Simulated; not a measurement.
# Angle-resolved view of trilayer T-TiS2, part 2 of 3

Wanted: the bands by layer, the work function or ionisation potential, and valence spectra of trilayer T-TiS2.

DFT, PBEsol, plane-wave PAW, default files, scalar-relativistic.

So far. Step 2 (The crystal that the slab is cut from): At this lattice the functional leaves a pressure of -3.5 GPa, which narrows the bands against the functional's own equilibrium. At the Fermi level the DOS is 0.21 states/eV a cell, and on the broadened curves Ti 3d holds 53 % of the total there.

**3. Layer-resolved bands, DOS and potential**

System of this step: TiS2. The cell holds 9 atoms: 6 S and 3 Ti. Cell: a = 3.412 Å, b = 3.412 Å, c = 29.238 Å, α = 90.0°, β = 90.0°, γ = 120.0°. It derives from TiS2. How the cell was made: sheets cut from a layered crystal; 3 sheets. Regions: L1, 1 atom (1 S); L2, 1 atom (1 Ti); L3, 1 atom (1 S); mid, 1 atom (1 Ti); rest, 5 atoms (4 S and 1 Ti). Vacuum lies along c.

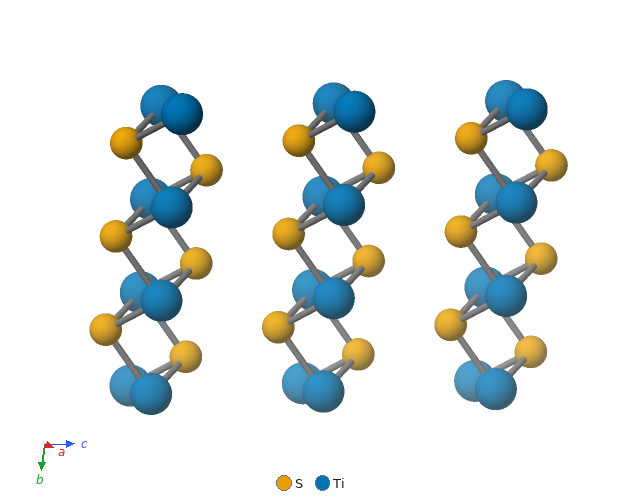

The cell of this step (sulfur orange, titanium blue). 1×3×1 cells are drawn. Some periodic images of atoms are drawn too.

The main run: bands along the zone's path, each state's share in the top and middle regions, the DOS and the planar potential.

The input, input.yaml:

```yaml
crystal:
  lattice:
    - [3.4120000002, 0.0, 0.0]
    - [-1.7060000001, 2.9548786779, 0.0]
    - [0.0, 0.0, 29.2375]
  atoms:
    - { symbol: S, position: [0.3333333333, 0.6666666667, 0.7290575721] }
    - { symbol: Ti, position: [0.0, 0.0, 0.6813334186] }
    - { symbol: S, position: [0.6666666667, 0.3333333333, 0.6338512964] }
    - { symbol: S, position: [0.3333333333, 0.6666666667, 0.5475015107] }
    - { symbol: Ti, position: [0.0, 0.0, 0.5] }
    - { symbol: S, position: [0.6666666667, 0.3333333333, 0.4524984893] }
    - { symbol: S, position: [0.3333333333, 0.6666666667, 0.3661487036] }
    - { symbol: Ti, position: [0.0, 0.0, 0.3186665814] }
    - { symbol: S, position: [0.6666666667, 0.3333333333, 0.2709424279] }
kpoints:
  mp_grid: { grid: [12, 12, 1] }
scf:
  occupations: { method: fermi_dirac, width: 0.02 }
  n_extra_bands: 10
hamiltonian:
  xc: pbesol
  pseudopotentials: { kind: paw }
output:
  forces: true
  write_potential: true
  volumetric_format: []
  efg: { contact_densities: true }
  dos:
    projected: true
    de: 0.05
    e_range: [-30, 12]
    method: { smearing: { sigma: 0.12, scheme: gaussian } }
  eigenstates:
    kpoints:
      - [0.33333333, 0.33333333, 0.0]
      - [0.31666667, 0.31666667, 0.0]
      - [0.3, 0.3, 0.0]
      - [0.28333333, 0.28333333, 0.0]
      - [0.26666667, 0.26666667, 0.0]
      - [0.25, 0.25, 0.0]
      # [... 40 more points ...]
      - [0.36666667, 0.26666667, 0.0]
      - [0.35, 0.3, 0.0]
    e_range: [-8.0, 6.0]
    unfold:
      supercell_matrix: [[1, 0, 0], [0, 1, 0], [0, 0, 1]]
      layers:
        axis: 3
        edges: [0.134132, 0.342408, 0.428534, 0.571466, 0.657592, 0.865868]
```

Started as:

```bash
dft run input.yaml --threads 4 --pin off --max-ram 10240MiB --backend cpu --events-out ev --progress --plain --runs-dir out
```

Numbers of over 12 decimals in the logs are rounded to 6 here.

Log:

```text
[...]
Crystal: 9 atoms, lattice volume = 294.774 Å³
Basis set: ecut = 420 eV, 5749 PW (Γ), exchange–correlation on 48×48×400 points (8 copies of the dense FFT grid, shifted against one another)
Bands: 46, of which v1, the nominal top of the filled ones, is band 36 counted from 1 (35 counted from 0)
Symmetry: 12 space group operations
[...]
k-points: 19 of 144
[...]
SCF iter   1: F=—  HF=-12743.075152 eV  |F-HF|=—  |Δ(HF+E_count)|=         —  Δρ=3.78e-3  dr2=5.95e-2  ethr=1.77e-3  ⟨swp⟩=7.8  Hψ=3825  notcnv=0
[...]
SCF iter   8: F=-12743.066048 eV  HF=-12743.066048 eV  |F-HF|=3.27e-8  |Δ(HF+E_count)|=   1.43e-7  Δρ=4.28e-6  dr2=4.88e-8  ethr=1.39e-10  ⟨swp⟩=16.8  Hψ=7060  notcnv=0
SCF 1 converged in 8 iterations: F = -12743.066048 eV  dr2 = 4.88e-8
[...]
NSCF: frozen V_eff on 48 k-points
WARN: The input density's exchange-correlation potential varies sharply where the density is thin. Do not read a vacuum level from v_tot or v_xc, or from such a field of the output density. On a cell that repeats whose density bears no net charge and no dipole along the vacuum's axis use v_es (v_loc + v_h of the components); under efield.dipole_correction with no amplitude use v_es + v_field, which holds any external [...]
SCF converged after 8 iterations
Free energy (F): -12743.066048 eV
[...]
Internal energy: -12743.064384 eV  (E = F + TS)
E sigma→0 (E₀):  -12743.065216 eV
Entropy (-TS):   -0.001664 eV (-0.185 meV/atom)
Fermi energy:    2.088434 eV
[...]
--- Forces (eV/Å), atoms counted from 1 ---
  atom   1  S      0.00000000    -0.00000000     0.05126175
  atom   2  Ti     0.00000000     0.00000000     0.11310982
  atom   3  S     -0.00000000     0.00000000     0.04775756
  atom   4  S      0.00000000    -0.00000000    -0.02393521
  atom   5  Ti     0.00000000     0.00000000     0.00000000
  atom   6  S      0.00000000     0.00000000     0.02393521
  atom   7  S     -0.00000000    -0.00000000    -0.04775756
  atom   8  Ti    -0.00000000    -0.00000000    -0.11310982
  atom   9  S      0.00000000     0.00000000    -0.05126175
  max |Σ_I F_I| component: 1.85e-17 eV/Å
[...]
atom   1  S  V_zz =    -2.301620   η = 0.0000   by run symmetry: allowed
            electrostatic potential = -1627.832014 V   contact ρ = 19702.419101 e/Å³
  atom   2  Ti V_zz =    -1.988761   η = 0.0000   by run symmetry: allowed
            electrostatic potential = -2518.981057 V   contact ρ = 56640.055720 e/Å³
  atom   3  S  V_zz =    -0.628849   η = 0.0000   by run symmetry: allowed
            electrostatic potential = -1627.666345 V   contact ρ = 19702.712885 e/Å³
  atom   4  S  V_zz =    -0.634087   η = 0.0000   by run symmetry: allowed
            electrostatic potential = -1627.660407 V   contact ρ = 19702.743096 e/Å³
  atom   5  Ti V_zz =    -1.987293   η = 0.0000   by run symmetry: allowed
            electrostatic potential = -2518.997149 V   contact ρ = 56639.863770 e/Å³
  atom   6  S  V_zz =    -0.634087   η = 0.0000   by run symmetry: allowed
            electrostatic potential = -1627.660407 V   contact ρ = 19702.743096 e/Å³
  atom   7  S  V_zz =    -0.628849   η = 0.0000   by run symmetry: allowed
            electrostatic potential = -1627.666345 V   contact ρ = 19702.712885 e/Å³
  atom   8  Ti V_zz =    -1.988761   η = 0.0000   by run symmetry: allowed
            electrostatic potential = -2518.981057 V   contact ρ = 56640.055720 e/Å³
  atom   9  S  V_zz =    -2.301620   η = 0.0000   by run symmetry: allowed
            electrostatic potential = -1627.832014 V   contact ρ = 19702.419101 e/Å³
--- Band table (eV; the first three rows and the last of 19) ---
  k-point 0: bands = [... 32 lower, 2.0435, 2.0435, 2.1351, 2.1351, 2.4987, 2.4987, 2.5213, 2.5213, ... 6 higher]
  k-point 1: bands = [... 32 lower, 1.4793, 1.6464, 1.7427, 2.0127, 2.6635, 2.7024, 2.7113, 2.8573, ... 6 higher]
  k-point 2: bands = [... 32 lower, 1.1540, 1.2639, 1.3097, 1.8515, 2.6315, 2.6549, 2.6723, 3.2881, ... 6 higher]
  k-point 18: bands = [... 32 lower, -0.2844, -0.2028, -0.0586, -0.0586, 3.1401, 3.1660, 3.1776, 3.5769, ... 6 higher]
```

Wall time 15 s (4 threads of Arm Neoverse V1, shared host); peak memory 0.87 GiB; 55 s of CPU time.

This step gave:

```
free energy               : -12743.0660 eV
energy at zero smearing   : -12743.0652 eV
smearing term TS          : 0.001664 eV
Fermi energy              : 2.088 eV
DOS at the Fermi level    : 1.366 states/eV/cell
work function, upper face : 5.854 eV
work function, lower face : 5.854 eV
```

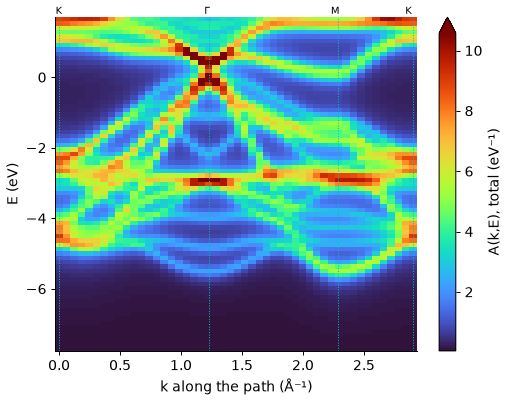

A(k,E), total over k along the path and E. Zero: Fermi level.

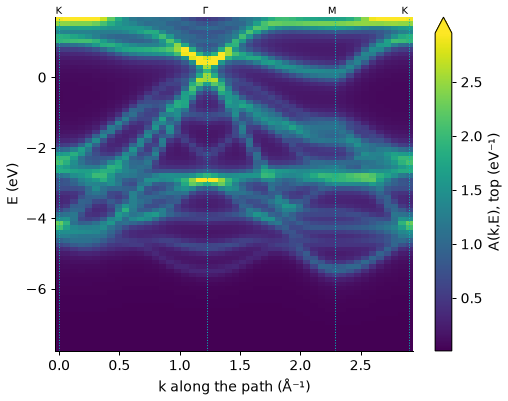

A(k,E), top over k along the path and E. Zero: Fermi level.

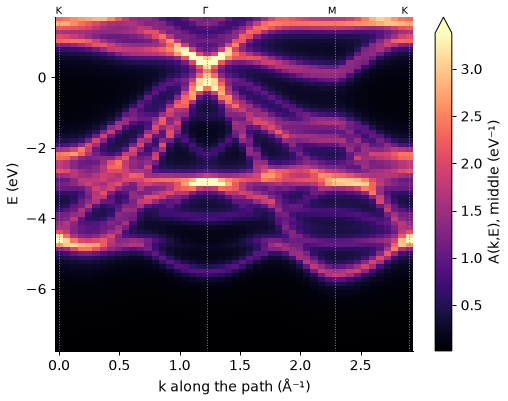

A(k,E), middle over k along the path and E. Zero: Fermi level.

Peaks of A(k,E) at the labelled points: for each region the eleven nearest the zero at most, each over 6 % of that point's highest, and the highest may be left out; weight and spread sum the levels within three half widths or 0.3 eV, so near peaks share levels. Peaks of the spectral function, the first 40 of 76 rows:

| point | weight on | E (eV) | A (1/eV) | weight near the peak | rms spread of levels (eV) |
| --- | --- | --- | --- | --- | --- |
| K | total | -4.5 | 9.182 | 8 | 0.202 |
| K | total | -4.2 | 8.195 | 7 | 0.21 |
| K | total | -3.08 | 3.467 | 3 | 0.205 |
| K | total | -2.62 | 8.415 | 6 | 0.153 |
| K | total | -2.34 | 9.028 | 8 | 0.201 |
| K | total | 1.08 | 7.311 | 5 | 0.204 |
| K | total | 1.62 | 9.014 | 6 | 0.121 |
| K | top | -4.18 | 2.389 | 1.595 | 0.174 |
| K | top | -3.08 | 0.79 | 0.603 | 0.211 |
| K | top | -2.62 | 1.883 | 1.399 | 0.143 |
| K | top | -2.36 | 2.18 | 1.78 | 0.189 |
| K | top | 1.08 | 2.156 | 1.31 | 0.193 |
| K | top | 1.64 | 2.916 | 1.78 | 0.108 |
| K | middle | -4.62 | 3.378 | 2.131 | 0.109 |
| K | middle | -3.94 | 1.236 | 0.704 | 0.136 |
| K | middle | -3.08 | 1.2 | 1.145 | 0.207 |
| K | middle | -2.64 | 2.179 | 1.799 | 0.285 |
| K | middle | -2.2 | 2.465 | 1.396 | 0.114 |
| K | middle | 1.08 | 2.419 | 1.988 | 0.212 |
| K | middle | 1.5 | 2.841 | 2.907 | 0.289 |
| Γ | total | -5.5 | 2.305 | 1 | 0 |
| Γ | total | -4.82 | 2.4 | 1 | 0 |
| Γ | total | -3.96 | 2.525 | 1 | 0 |
| Γ | total | -2.92 | 12.17 | 6 | 0.039 |
| Γ | total | -2.18 | 2.802 | 1 | 0 |
| Γ | total | -1.12 | 2.716 | 1 | 0 |
| Γ | total | -0.04 | 12.47 | 7 | 0.103 |
| Γ | total | 0.42 | 14.24 | 8 | 0.166 |
| Γ | total | 1.04 | 3.625 | 2 | 0.169 |
| Γ | total | 1.42 | 3.837 | 3 | 0.216 |
| Γ | top | -5.5 | 0.332 | 0.132 | 0 |
| Γ | top | -4.82 | 0.717 | 0.311 | 0 |
| Γ | top | -3.96 | 0.644 | 0.258 | 0 |
| Γ | top | -2.9 | 3.059 | 1.446 | 0.024 |
| Γ | top | -2.18 | 0.642 | 0.223 | 0 |
| Γ | top | -1.12 | 0.712 | 0.275 | 0 |
| Γ | top | -0.02 | 2.689 | 1.599 | 0.196 |
| Γ | top | 0.42 | 4.083 | 2.157 | 0.146 |
| Γ | top | 1.04 | 0.955 | 0.577 | 0.168 |
| Γ | top | 1.38 | 0.984 | 0.695 | 0.199 |

The DOS has structure finer than the step of the table below, so its rows give means over 1 eV, whole bins alone (the curve runs from -15.8 to 2.52 eV). Peaks (eV: height): total -12.0: 17.4, -4.7: 9.94, -2.9: 19.8, 1.5: 18.9; S 3p -4.7: 7.74, -3.9: 5.45, -2.9: 12.6, -1.8: 6.88; Ti 3d -2.9: 6.54, 0.6: 7.27, 1.5: 15.9; S 3s -12.0: 15.4; Ti 4s -13.2: 0.681, -4.9: 0.400, 0.6: 0.0917, 1.8: 0.311.

* holds the states left over by the projection beside any projected weight of its own. DOS against E, zero at the Fermi level; means over each step; values in states/eV/cell:

| E (eV) | total | S 3p | Ti 3d | S 3s | Ti 4s | Ti 4p* |
| --- | --- | --- | --- | --- | --- | --- |
| -15 | 0 | 0 | 0 | 0 | 0 | 0 |
| -14 | 0.493 | 0.00744 | 0.00108 | 0.294 | 0.189 | 0.00126 |
| -13 | 2.87 | 0.0893 | 0.0664 | 2.10 | 0.597 | 0.0175 |
| -12 | 8.64 | 0.148 | 0.653 | 7.54 | 0.229 | 0.0585 |
| -11 | 7.7e-4 | 0 | 5.9e-5 | 6.9e-4 | 2.3e-6 | 6.8e-6 |
| -10 | 0 | 0 | 0 | 0 | 0 | 0 |
| -9 | 0 | 0 | 0 | 0 | 0 | 0 |
| -8 | 0 | 0 | 0 | 0 | 0 | 0 |
| -7 | 0 | 0 | 0 | 0 | 0 | 0 |
| -6 | 0.164 | 0.114 | 0.0279 | 0.00251 | 0.0175 | 0.00116 |
| -5 | 5.75 | 4.31 | 0.944 | 0.105 | 0.322 | 0.0721 |
| -4 | 6.06 | 4.46 | 1.07 | 0.204 | 0.227 | 0.107 |
| -3 | 11.3 | 7.49 | 3.29 | 0.196 | 0.128 | 0.186 |
| -2 | 7.59 | 5.82 | 1.39 | 0.191 | 0.0526 | 0.147 |
| -1 | 4.52 | 3.69 | 0.686 | 0.0566 | 0.00901 | 0.0797 |
| 0 | 2.60 | 0.865 | 1.60 | 0.0410 | 0.0234 | 0.0641 |
| 1 | 7.90 | 1.43 | 6.23 | 0.0487 | 0.0414 | 0.149 |
| 2 | 8.13 | 1.33 | 6.59 | 0.0302 | 0.102 | 0.0800 |

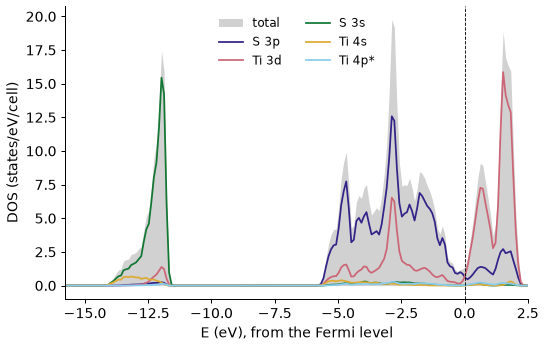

DOS against E.

This run's widths, added to any smearing of the DOS itself: Gaussian 0.35 eV, Lorentzian 0.2 eV plus 0.08 an eV of depth. Table of intensity by binding energy, zero at the Fermi level; values in % of the maximum within 13 eV:

| binding energy (eV) | 21.2 eV | 40.8 eV | 400 eV | 1486.7 eV | 9251.7 eV |
| --- | --- | --- | --- | --- | --- |
| -1 | 1.80 | 1.44 | 2.00 | 1.08 | 0.458 |
| 0 | 9.16 | 7.14 | 9.33 | 4.28 | 1.09 |
| 1 | 42.1 | 26.0 | 42.4 | 19.3 | 4.10 |
| 2 | 66.5 | 48.3 | 67.9 | 31.6 | 8.23 |
| 3 | 92.6 | 90.5 | 92.8 | 40.0 | 9.78 |
| 4 | 53.4 | 40.7 | 55.8 | 27.4 | 9.19 |
| 5 | 39.7 | 27.0 | 41.5 | 20.7 | 6.94 |
| 6 | 7.20 | 5.44 | 8.22 | 4.77 | 2.32 |
| 7 | 2.29 | 2.23 | 3.49 | 2.78 | 2.00 |
| 8 | 1.21 | 1.75 | 2.99 | 3.11 | 2.71 |
| 9 | 0.769 | 2.03 | 3.77 | 4.69 | 4.44 |
| 10 | 0.535 | 3.47 | 6.79 | 9.29 | 9.12 |
| 11 | - | 10.1 | 20.0 | 28.5 | 28.4 |
| 12 | - | 33.6 | 68.0 | 98.0 | 97.9 |
| 13 | - | 16.9 | 37.6 | 54.9 | 55.5 |
| 14 | - | 5.76 | 13.2 | 19.3 | 19.7 |
| 15 | - | 2.25 | 4.94 | 7.10 | 7.16 |

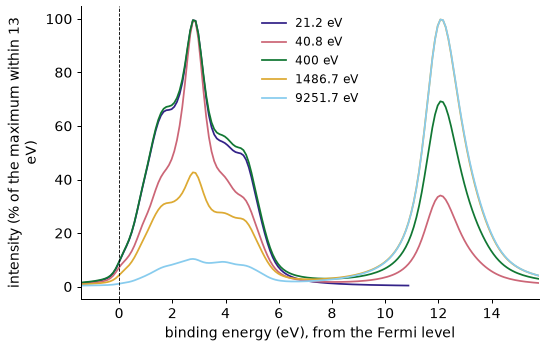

Intensity against binding energy.

Maxima picked by a test of local sharpness, so broad peaks and shoulders can be missing; peaks within 0.45 eV of a curve's cut are left out. Valence peaks, by row:

| photon energy (eV) | binding energy (eV) | height (% of the maximum within 13 eV) | main shell | its share (%) |
| --- | --- | --- | --- | --- |
| 21.2 | 2.8 | 100 | S 3p | 70.42 |
| 40.8 | 12.1 | 34.06 | S 3s | 71.29 |
| 40.8 | 2.8 | 100 | Ti 3d | 87.88 |
| 400 | 12.1 | 69.34 | S 3s | 93.37 |
| 400 | 2.8 | 100 | S 3p | 70.02 |
| 1487 | 12.1 | 100 | S 3s | 97.75 |
| 1487 | 2.8 | 42.82 | S 3p | 76.25 |
| 9252 | 12.1 | 100 | S 3s | 98.12 |
| 9252 | 2.75 | 10.36 | S 3s | 51.28 |

From the Fermi level. Table of planar mean, electrostatic potential by z:

| z (Å) | planar mean, electrostatic potential (eV) |
| --- | --- |
| 0.0 | 5.85 |
| 2.5 | 5.85 |
| 5.0 | 5.85 |
| 7.5 | -3.37 |
| 10.0 | -6.60 |
| 12.5 | 0.939 |
| 15.0 | -7.89 |
| 17.5 | 3.63 |
| 20.0 | -9.15 |
| 22.5 | 4.80 |
| 25.0 | 5.85 |
| 27.5 | 5.85 |

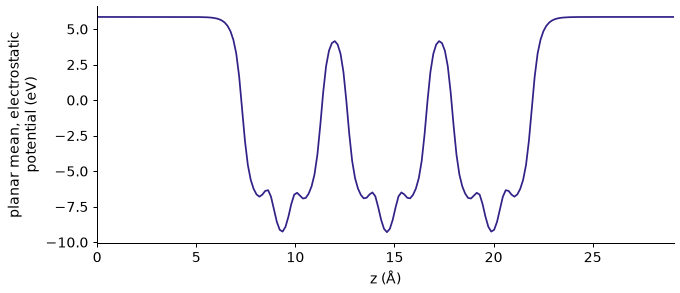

Planar mean, electrostatic potential, plotted against z.

(Part 2 of 3 ends here.)

[Logs are printed without paths, hosts, clocks, repeated set-up lines and the standing remarks that a program may print on its own settings, such as how far it seeks lower states.]

[Hosts, paths, dates, database ids (printed as entryN), source tags and the programs' standing remarks are cut or masked in the printed files.]

[Maps of the electrostatic potential energy from the program leave out the sawtooth potential of an applied field or a dipole correction, so their vacuum need not be flat; work functions include it.]
